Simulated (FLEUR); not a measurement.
**Energy of LaS along an even scaling of the cell**

System: LaS (Fm-3m, 2 atoms in the cell).
Method: Kohn-Sham DFT of a periodic cell, BLYP, all-electron, no spin polarisation (FLEUR MaX-R8.1 (later development tree)).

The 5 runs differ only in the geometry, by an even scaling of the cell at fixed fractional positions. The structure derives from an entry of the Crystallography Open Database.

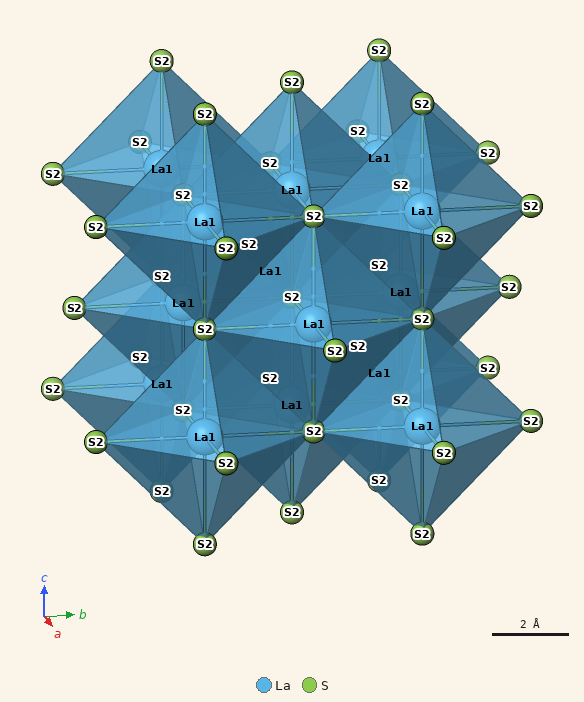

Figure 1. The structure of run 3 (polyhedral view of the cell 4 times as large as that of the calculation, set on its symmetry axes, seen slightly off an axis; polyhedra are completed across the faces of the cell; atoms are numbered from 1 in the order of the input).

## Input of run 3
```
<?xml version="1.0" encoding="UTF-8" standalone="no"?>
<fleurInput fleurInputVersion="0.39">
   <comment>
      LaS                                                                                                 
   </comment>
   <calculationSetup>
      <cutoffs Kmax="4.6" Gmax="14.3" GmaxXC="14.3" numbands="0"/>
      <scfLoop itmax="60" minDistance="0.00001" maxIterBroyd="15" imix="Anderson" alpha="0.05" precondParam="0.0" spinf="2.0" sdNocoIR="T"/>
      <coreElectrons ctail="T" frcor="F" kcrel="0" coretail_lmax="0"/>
      <xcFunctional name="LibXC" relativisticCorrections="F">
         <LibXCName exchange="gga_x_b88" correlation="gga_c_lyp"/>
      </xcFunctional>
      <magnetism jspins="1"/>
      <soc l_soc="F" theta="0.0" phi="0.0" spav="F"/>
      <expertModes spex="0" secvar="F"/>
      <geometryOptimization l_f="F" forcealpha="1.0" forcemix="BFGS" epsdisp="0.00001" epsforce="0.00001"/>
      <ldaU l_linMix="F" mixParam="0.05" spinf="1.0"/>
   </calculationSetup>
   <cell>
      <bzIntegration valenceElectrons="17.0" mode="hist" fermiSmearingEnergy="0.00183747">
         <kPointListSelection listName="default-1"/>
         <!-- k-points included here -->
         <xi:include xmlns:xi="http://www.w3.org/2001/XInclude" href="kpts.xml"> </xi:include>
      </bzIntegration>
      <!-- symmetry operations included here -->
      <xi:include xmlns:xi="http://www.w3.org/2001/XInclude" href="sym.xml"> </xi:include>
      <bulkLattice scale="1.0000000000">
         <bravaisMatrix>
            <row-1>    0.0000000000000000     5.5312283667041999     5.5312283667041999</row-1>
            <row-2>    5.5312283667041999     0.0000000000000000     5.5312283667041999</row-2>
            <row-3>    5.5312283667041999     5.5312283667041999     0.0000000000000000</row-3>
         </bravaisMatrix>
      </bulkLattice>
   </cell>
   <atomSpecies>
      <species name="Lanthanum (La)" element="La" atomicNumber="57">
         <mtSphere radius="2.66" gridPoints="879" logIncrement="0.015"/>
         <atomicCutoffs lmax="11" lnonsphr="8"/>
         <electronConfig flipSpins="F">
            <coreConfig>(1s1/2) (2s1/2) (2p1/2) (2p3/2) (3s1/2) (3p1/2) (3p3/2) (4s1/2) (3d3/2) (3d5/2) (4p1/2) (4p3/2) (4d3/2) (4d5/2)</coreConfig>
            <valenceConfig>(5s1/2) (5p1/2) (5p3/2) (6s1/2) (5d3/2) (5d5/2)</valenceConfig>
            <stateOccupation state="(5d3/2)" spinUp="0.200000" spinDown="0.200000"/>
            <stateOccupation state="(5d5/2)" spinUp="0.300000" spinDown="0.300000"/>
         </electronConfig>
         <energyParameters s="6" p="5" d="5" f="4"/>
         <lo type="SCLO" l="0" n="5" eDeriv="0"/>
         <lo type="HELO" l="1" n="6" eDeriv="0"/>
         <lo type="HELO" l="1" n="6" eDeriv="1"/>
         <lo type="SCLO" l="2" n="5" eDeriv="2"/>
         <lo type="SCLO" l="3" n="4" eDeriv="2"/>
      </species>
      <species name="Sulfur (S)" element="S" atomicNumber="16">
         <mtSphere radius="2.13" gridPoints="727" logIncrement="0.016"/>
         <atomicCutoffs lmax="9" lnonsphr="7"/>
         <electronConfig flipSpins="F">
            <coreConfig>(1s1/2) (2s1/2) (2p1/2) (2p3/2)</coreConfig>
            <valenceConfig>(3s1/2) (3p1/2) (3p3/2)</valenceConfig>
            <stateOccupation state="(3p1/2)" spinUp="0.666667" spinDown="0.666667"/>
            <stateOccupation state="(3p3/2)" spinUp="1.333333" spinDown="1.333333"/>
         </electronConfig>
         <energyParameters s="3" p="3" d="3" f="4"/>
         <lo type="SCLO" l="0" n="3" eDeriv="2"/>
         <lo type="SCLO" l="1" n="3" eDeriv="2"/>
         <lo type="SCLO" l="2" n="3" eDeriv="2"/>
         <lo type="SCLO" l="3" n="4" eDeriv="2"/>
      </species>
   </atomSpecies>
   <atomGroups>
      <atomGroup species="Lanthanum (La)">
         <relPos label="                   1">.0000000000 .0000000000 .0000000000</relPos>
         <force calculate="T" relaxXYZ="TTT"/>
      </atomGroup>
      <atomGroup species="Sulfur (S)">
         <relPos label="                   2">1.000/2.000 1.000/2.000 1.000/2.000</relPos>
         <force calculate="T" relaxXYZ="TTT"/>
      </atomGroup>
   </atomGroups>
   <output dos="F" band="F" slice="F">
      <checks vchk="F" cdinf="F"/>
      <bandDOS minEnergy="-.5*Htr" maxEnergy="0.5*Htr" sigma="0.015" storeEVData="T"/>
      <vacuumDOS vacdos="F" integ="F" star="F" nstars="0" locx1="0.0" locy1="0.0" locx2="0.0" locy2="0.0" nstm="0" tworkf="0.0"/>
      <unfoldingBand unfoldBand="F" supercellX="1" supercellY="1" supercellZ="1"/>
      <plotting iplot="0" polar="F">
         <plot TwoD="T" vec1="  1.0  0.0  0.0" vec2="  0.0  1.0  0.0" vec3="  0.0  0.0  1.0" zero="  0.0  0.0  0.0" file="plot"/>
      </plotting>
      <chargeDensitySlicing numkpt="0" minEigenval="0.0" maxEigenval="0.0" nnne="0" pallst="F"/>
      <specialOutput eonly="F"/>
      <moessbauerParams electricFieldGradient="T" isomerShift="T" coreHyperfine="T" valenceHyperfine="T"/>
      <magneticCircularDichroism mcd="F" energyLo="-10.0" energyUp="0.0"/>
   </output>
  <!-- We include the file relax.xml here to enable relaxations (see documentation) -->
  <xi:include xmlns:xi="http://www.w3.org/2001/XInclude" href="relax.xml"> <xi:fallback/> </xi:include>
</fleurInput>
```

Command:
```bash
inpgen -f crystal.txt -profile fastHighL; fleur_MPI
```

Run 4 has the same physical settings and fractional positions; its lattice vectors (Å) are:
```
   0.000000    2.965518    2.965518
   2.965518    0.000000    2.965518
   2.965518    2.965518    0.000000
```

## Results, with one run withheld

| run | volume per atom (Å³) | free energy per atom, from the lowest run given (meV) |
| --- | --- | --- |
| 1 | 23.572 | 113.04 |
| 2 | 24.074 | 77.90 |
| 3 | 25.077 | 28.92 |
| 4 | 26.080 | ? |
| 5 | 26.581 | 0.00 |

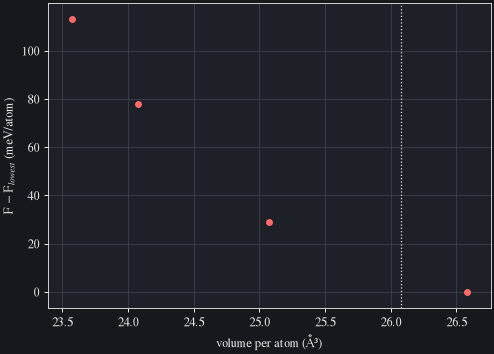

Figure 2. Free energy per atom of the runs given; the dotted line marks run 4.

What should run 4 give?

A quadratic polynomial in V^(−2/3) (the Birch–Murnaghan form), fitted to the 4 runs given, misses them by at most 0.05 meV per atom. With x = V^(−2/3) − 0.11764 Å⁻², it reads F = 40.511 + 13624 x + 1.1317e+06 x² (meV per atom). At run 4 it gives 4.44 meV per atom, and the run itself gives 4.75. The fit has no minimum inside this range.

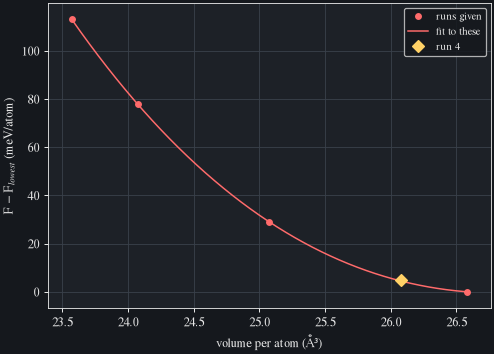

Figure 3. The fit and the withheld run.

## Output (run 4)
```
Welcome to FLEUR        (www.flapw.de)
      MaX-Release 8.1          (www.max-centre.eu)
 func_ids         131         106         131         106
The functional 'Becke 88' is an exchange functional, it belongs to the 'GGA' family and is defined in the reference(s):
[1] A. D. Becke.,  Phys. Rev. A 38, 3098 (1988)
The functional 'Lee, Yang & Parr' is a correlation functional, it belongs to the 'GGA' family and is defined in the reference(s):
[1] C. Lee, W. Yang, and R. G. Parr.,  Phys. Rev. B 37, 785 (1988)
[2] B. Miehlich, A. Savin, H. Stoll, and H. Preuss.,  Chem. Phys. Lett. 157, 200 (1989)
 Using same functional for VXC and EXC

 ========== k-point set info ==========
 Selected k-point list: default-1
 k-point list type: mesh
 8 x 8 x 8
 Number of k points: 29

 ------------Calculation Setup---------------------------
 Number of MPI-tasks      :            1
 Number of PE/node        :            1
 Number of OMP-threads    :            1
 Most efficient MPI parallelization for:
           1          29
 Additional eigenvalue parallelization possible
 Number of basis functions:          674
 Approximate size of matrices (H+S) per k-point:         0.007 GB
 --------------------------------------------------------

 Iteration:     1   Distance:      23.06266082 me/bohr^3

 Iteration:     2   Distance:      21.68982536 me/bohr^3

 Iteration:     3   Distance:       7.20202439 me/bohr^3

 Iteration:     4   Distance:       2.10641808 me/bohr^3

 Iteration:     5   Distance:       1.86377730 me/bohr^3

 Iteration:     6   Distance:       0.17424492 me/bohr^3

 Iteration:     7   Distance:       0.17663780 me/bohr^3

 Iteration:     8   Distance:       0.06650449 me/bohr^3

 Iteration:     9   Distance:       0.04160406 me/bohr^3

 Iteration:    10   Distance:       0.00624849 me/bohr^3

 Iteration:    11   Distance:       0.00249671 me/bohr^3

 Iteration:    12   Distance:       0.00079606 me/bohr^3

 Iteration:    13   Distance:       0.00005709 me/bohr^3

 Iteration:    14   Distance:       0.00003670 me/bohr^3

 Iteration:    15   Distance:       0.00001110 me/bohr^3

 Iteration:    16   Distance:       0.00000991 me/bohr^3

 ********************************************************************
 Run finished successfully
 Stop message:
   all done
 ********************************************************************
```

Notes: The cell holds an odd number of electrons but the run has no spin polarisation, so it comes out as a metal.

Time and hardware: 5 timed runs behind this (BLYP equation of state; inputs of 2 atoms) needed 46 to 59 s of wall time each (median 48 s), on one thread of Arm Neoverse V2. The hosts were shared with other jobs, which can slow a run.
